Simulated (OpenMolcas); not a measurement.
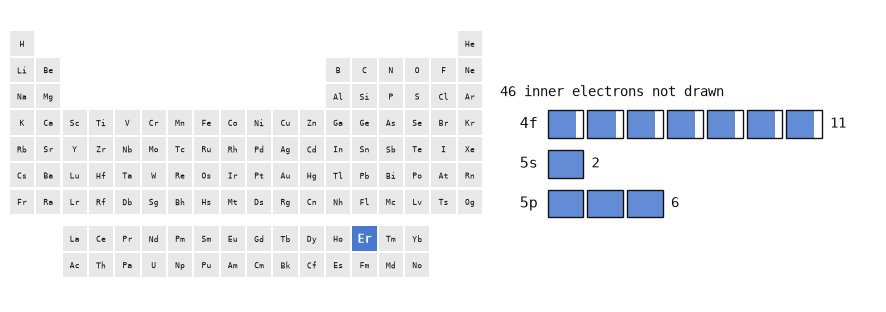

Left, the place of erbium in the periodic table; right, the outer shells of the leading configuration of the lowest level: a box for each of the 2l + 1 orbitals, shaded by the share of the shell that is filled, with the electron count at the right.

**Multiconfigurational calculation for Er³⁺ (part 1 of 2)**

Er³⁺, among 6 point charges of −0.75 e at 2.49 Å, trigonal prism (D3h), axial distortion 1.01, whose field is part of the energies. Computed at this level: state-averaged CASSCF, active space 11 electrons in the shell 4f, basis ANO-RCC-VTZP, DKH2 scalar Hamiltonian, spin-orbit coupling by RASSI with atomic mean-field integrals (OpenMolcas).

**Input file**
```
&GATEWAY
Coord
1

Er 0.0 0.0 0.0
Basis=ANO-RCC-VTZP
Group=NoSym
NoMove
AngMom=0.0 0.0 0.0
AMFI
XField
6 Angstrom 0
1.895977 0.000000 1.614116 -0.750000
-0.947988 1.641964 1.614116 -0.750000
-0.947988 -1.641964 1.614116 -0.750000
1.895977 0.000000 -1.614116 -0.750000
-0.947988 1.641964 -1.614116 -0.750000
-0.947988 -1.641964 -1.614116 -0.750000
&SEWARD
&RASSCF
FileOrb=start.orb
Symmetry=1
Spin=4
nActEl=11 0 0
Inactive=27
Ras2=7
CIRoot=35 35 1
SDav=35
CIMx=300
Iter=120 100
PrWF=0.3
OrbListing=Nothing
MaxOrb=0
>>> COPY $Project.JobIph JOB001
&RASSCF
FileOrb=start.orb
Symmetry=1
Spin=2
nActEl=11 0 0
Inactive=27
Ras2=7
CIRoot=112 112 1
SDav=112
CIMx=300
Iter=120 100
PrWF=0.3
OrbListing=Nothing
MaxOrb=0
CIOnly
>>> COPY $Project.JobIph JOB002
&RASSI
NrOfJobIphs=2 30 63
1 2 3 4 5 6 7 8 9 10 11 12 13 14 15 16 17 18 19 20 21 22 23 24 25 26 27
28 29 30
1 2 3 4 5 6 7 8 9 10 11 12 13 14 15 16 17 18 19 20 21 22 23 24 25 26 27
28 29 30 31 32 33 34 35 36 37 38 39 40 41 42 43 44 45 46 47 48 49 50 51
52 53 54 55 56 57 58 59 60 61 62 63
IphNames
JOB001
JOB002
EJob
SpinOrbit
DIPRint=1.0
SOCoupling=1000.0
Subsets=2
Property=9
'ANGMOM' 1 'ANGMOM' 2 'ANGMOM' 3 'MLTPL  1' 1 'MLTPL  1' 2 'MLTPL  1' 3
'AMFI' 1 'AMFI' 2 'AMFI' 3
SOProperty=3
'ANGMOM' 1 'ANGMOM' 2 'ANGMOM' 3
```

The file start.orb holds starting orbitals from an earlier step. A driver script formed the levels outside the program, from RASSI's spin-orbit matrix and the active-space energies, averaged over the components of each term or state.

Hardware: 1 thread of Arm Neoverse V2, 24 GiB of memory available, shared host.

Launched with:
```bash
OMP_NUM_THREADS=1 MOLCAS_MEM=2252 MOLCAS_PROJECT=a pymolcas a.inp > a.log  # once for each step of the input, in one work folder
```

**Log (extracts)**
```
--- SEWARD ---
Basis set label: ER.ANO-RCC...8S7P5D3F2G1H.

      Electronic valence basis set:
      ------------------
      Associated Effective Charge  68.000000 au
      Associated Actual Charge     68.000000 au
      Nuclear Model: Point charge

      Shell  nPrim  nBasis  Cartesian Spherical Contaminant
         s      25       8        X
         p      22       7        X
         d      15       5                 X
         f      11       3                 X
         g       4       2                 X
         h       2       1                 X
                  Relativistic Douglas-Kroll-Hess integrals:
                    - DKH order of Hamiltonian: 2
                    - DKH order of Properties : 0
                  Atomic mean-field integrals
--- RASSCF ---
Wave function specifications:
      -----------------------------

      Number of closed shell electrons          54
      Number of electrons in active shells      11
      Max number of holes in RAS1 space          0
      Max nr of electrons in RAS3 space          0
      Number of inactive orbitals               27
      Number of active orbitals                  7
      Number of secondary orbitals              70
      Spin quantum number                      1.5
      State symmetry                             1
Orbital specifications:
      -----------------------

      Symmetry species                           1
                                                 a
      Frozen orbitals                            0
      Inactive orbitals                         27
      Active orbitals                            7
      RAS1 orbitals                              0
      RAS2 orbitals                              7
      RAS3 orbitals                              0
      Secondary orbitals                        70
      Deleted orbitals                           0
      Number of basis functions                104
      Number of CSFs                            35
      Number of root(s) required                35
      Iter CI   SX   CI       RASSCF       Energy    max ROT     max BLB   max BLB  Level Ln srch  Step   QN
          iter iter root      energy       change     param      element    value   shift minimum  type update
 Nr of preliminary CI iterations:   1
      Total energies have been shifted. Add               -13000.00 au
        1   1   11    0   -75.58101861    0.00E+00  -7.32E-02   30  64 1  3.67E-01*  0.00   0.00    SX    NO
        2   1   12    0   -75.61280355   -3.18E-02*  7.32E-02   28  62 1 -3.69E-01*  0.06   0.00    SX    NO
        3   1   11    0   -75.58288077    2.99E-02* -7.57E-02   28  62 1  4.29E-01*  0.00   0.00    SX    NO
        4   1   12    0   -75.57325584    9.62E-03* -7.85E-02   28  62 1 -4.18E-01*  0.11   0.00    SX    NO
        5   1   11    0   -75.55419405    1.91E-02* -4.23E-02   28  62 1  4.65E-01*  0.00   0.49    SX   YES
        6   1   10    0   -75.74452075   -1.90E-01*  1.93E-03   28  69 1  3.02E-02*  0.00   0.94    QN   YES
        7   1    9    0   -75.74562013   -1.10E-03*  1.09E-03   28  62 1  6.28E-03*  0.00   0.91    QN   YES
        8   1    8    0   -75.74566653   -4.64E-05* -1.20E-04   24  37 1 -6.71E-04*  0.00   1.01    QN   YES
        9   1    6    0   -75.74566732   -7.89E-07*  8.93E-06   15  37 1  1.38E-04*  0.00   1.00    QN   YES
       10   1    4    0   -75.74566732   -7.29E-09  -1.15E-06   15  37 1  8.50E-06   0.00   1.05    QN   YES
      Convergence after 10 iterations
       11   1    4    0   -75.74566732   -4.55E-11  -1.15E-06   26  47 1 -9.89E-07   0.00   1.05    QN   YES
      Natural orbitals and occupation numbers for root  1
      sym 1:   1.726402   1.332409   1.837402   1.213819   1.837403   1.332409   1.720154
      Natural orbitals and occupation numbers for root  2
      sym 1:   1.775120   1.416704   1.426967   1.583296   1.965232   1.224880   1.607801
      Natural orbitals and occupation numbers for root  3
      sym 1:   1.963988   1.414661   1.621351   1.230565   1.410082   1.589918   1.769435
::    RASSCF root number  1 Total energy: -13075.82946925
::    RASSCF root number  2 Total energy: -13075.82942105
::    RASSCF root number  3 Total energy: -13075.82942105
::    RASSCF root number  4 Total energy: -13075.82928677
::    RASSCF root number  5 Total energy: -13075.82928677
::    RASSCF root number  6 Total energy: -13075.82910587
::    RASSCF root number  7 Total energy: -13075.82908569
::    RASSCF root number  8 Total energy: -13075.82889476
::    RASSCF root number  9 Total energy: -13075.82889476
::    RASSCF root number 10 Total energy: -13075.82874221
::    RASSCF root number 11 Total energy: -13075.82874221
::    RASSCF root number 12 Total energy: -13075.82870201
::    RASSCF root number 13 Total energy: -13075.82870197
::    RASSCF root number 14 Total energy: -13075.74627465
::    RASSCF root number 15 Total energy: -13075.74626387
::    RASSCF root number 16 Total energy: -13075.74567671
::    RASSCF root number 17 Total energy: -13075.74554963
::    RASSCF root number 18 Total energy: -13075.74554963
::    RASSCF root number 19 Total energy: -13075.74539341
::    RASSCF root number 20 Total energy: -13075.74539341
::    RASSCF root number 21 Total energy: -13075.74537853
::    RASSCF root number 22 Total energy: -13075.69822373
::    RASSCF root number 23 Total energy: -13075.69821115
::    RASSCF root number 24 Total energy: -13075.69811064
::    RASSCF root number 25 Total energy: -13075.69811064
::    RASSCF root number 26 Total energy: -13075.69791666
::    RASSCF root number 27 Total energy: -13075.69791666
::    RASSCF root number 28 Total energy: -13075.69785975
::    RASSCF root number 29 Total energy: -13075.69785975
::    RASSCF root number 30 Total energy: -13075.69783039
--- RASSCF ---
Wave function specifications:
      -----------------------------

      Number of closed shell electrons          54
      Number of electrons in active shells      11
      Max number of holes in RAS1 space          0
      Max nr of electrons in RAS3 space          0
      Number of inactive orbitals               27
      Number of active orbitals                  7
      Number of secondary orbitals              70
      Spin quantum number                      0.5
      State symmetry                             1
Orbital specifications:
      -----------------------

      Symmetry species                           1
                                                 a
      Frozen orbitals                            0
      Inactive orbitals                         27
      Active orbitals                            7
      RAS1 orbitals                              0
      RAS2 orbitals                              7
      RAS3 orbitals                              0
      Secondary orbitals                        70
      Deleted orbitals                           0
      Number of basis functions                104
      Number of CSFs                           112
      Number of root(s) required               112
      Iter CI   SX   CI       RASSCF       Energy    max ROT     max BLB   max BLB  Level Ln srch  Step   QN
          iter iter root      energy       change     param      element    value   shift minimum  type update
 Nr of preliminary CI iterations:   1
        1   1    0    0-13075.61963519    0.00E+00   0.00E+00   31  65 1 -1.05E-02*  0.00   0.00    SX    NO
      Natural orbitals and occupation numbers for root  1
      sym 1:   1.609783   1.558615   1.544641   1.574643   1.544641   1.558471   1.609206
      Natural orbitals and occupation numbers for root  2
      sym 1:   1.609783   1.558471   1.544641   1.574643   1.544641   1.558615   1.609206
      Natural orbitals and occupation numbers for root  3
      sym 1:   1.592785   1.582267   1.573190   1.502604   1.592404   1.573192   1.583558
::    RASSCF root number  1 Total energy: -13075.74713453
::    RASSCF root number  2 Total energy: -13075.74713453
::    RASSCF root number  3 Total energy: -13075.74709593
::    RASSCF root number  4 Total energy: -13075.74709593
::    RASSCF root number  5 Total energy: -13075.74703769
::    RASSCF root number  6 Total energy: -13075.74703564
::    RASSCF root number  7 Total energy: -13075.74698081
::    RASSCF root number  8 Total energy: -13075.74698081
::    RASSCF root number  9 Total energy: -13075.74694209
::    RASSCF root number 10 Total energy: -13075.74694209
::    RASSCF root number 11 Total energy: -13075.74692831
::    RASSCF root number 12 Total energy: -13075.72029689
::    RASSCF root number 13 Total energy: -13075.72029689
::    RASSCF root number 14 Total energy: -13075.72000028
::    RASSCF root number 15 Total energy: -13075.71999917
::    RASSCF root number 16 Total energy: -13075.71971217
::    RASSCF root number 17 Total energy: -13075.71971217
::    RASSCF root number 18 Total energy: -13075.71951160
::    RASSCF root number 19 Total energy: -13075.71951160
::    RASSCF root number 20 Total energy: -13075.71944098
::    RASSCF root number 21 Total energy: -13075.70618710
::    RASSCF root number 22 Total energy: -13075.70612256
::    RASSCF root number 23 Total energy: -13075.70612256
::    RASSCF root number 24 Total energy: -13075.70593559
::    RASSCF root number 25 Total energy: -13075.70593559
::    RASSCF root number 26 Total energy: -13075.70564540
::    RASSCF root number 27 Total energy: -13075.70564491
::    RASSCF root number 28 Total energy: -13075.70528050
::    RASSCF root number 29 Total energy: -13075.70528050
::    RASSCF root number 30 Total energy: -13075.70487942
```

(Continued in part 2.) Outcome of the run: converged.

Cost: the OpenMolcas run behind this took 33 s of wall time on one thread of Arm Neoverse V2. The machine was shared with other jobs.
